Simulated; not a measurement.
# Neighbours in LiMg, shell by shell

LiMg, cubic, space group Pm3̄m (No. 221), a = 3.414 Å. This is the relaxed structure, by PBEsol.

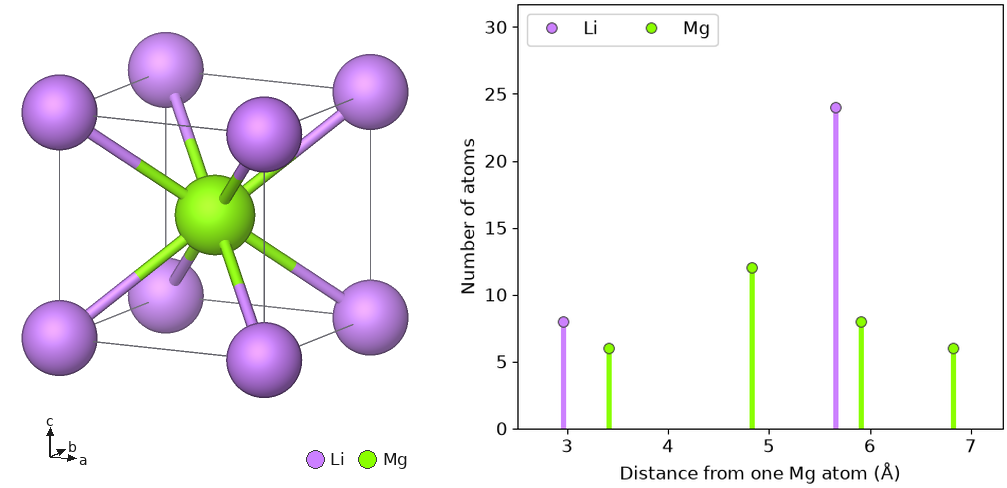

Counting outward from one Mg, the atoms come in shells: 8 Li at 2.96 Å, 6 Mg at 3.41 Å, 12 Mg at 4.83 Å and 24 Li at 5.66 Å. A pair distribution function has its peaks at these distances, each broadened by the atoms' motion. The nearest other Mg atoms lie 3.41 Å away, 1.15 times as far as the first shell.

```
distance (Å)  element  atoms
       2.956       Li      8
       3.414       Mg      6
       4.828       Mg     12
       5.661       Li     24
       5.913       Mg      8
       6.828       Mg      6
```

The run says nothing on whether this crystal structure is the stable one.

Run time: 1.6 s on 4 threads of Arm Neoverse V2, shared host (cell relaxation, PBEsol, LiMg, 2 atoms, k-mesh 12×12×12, cutoff 420 eV).
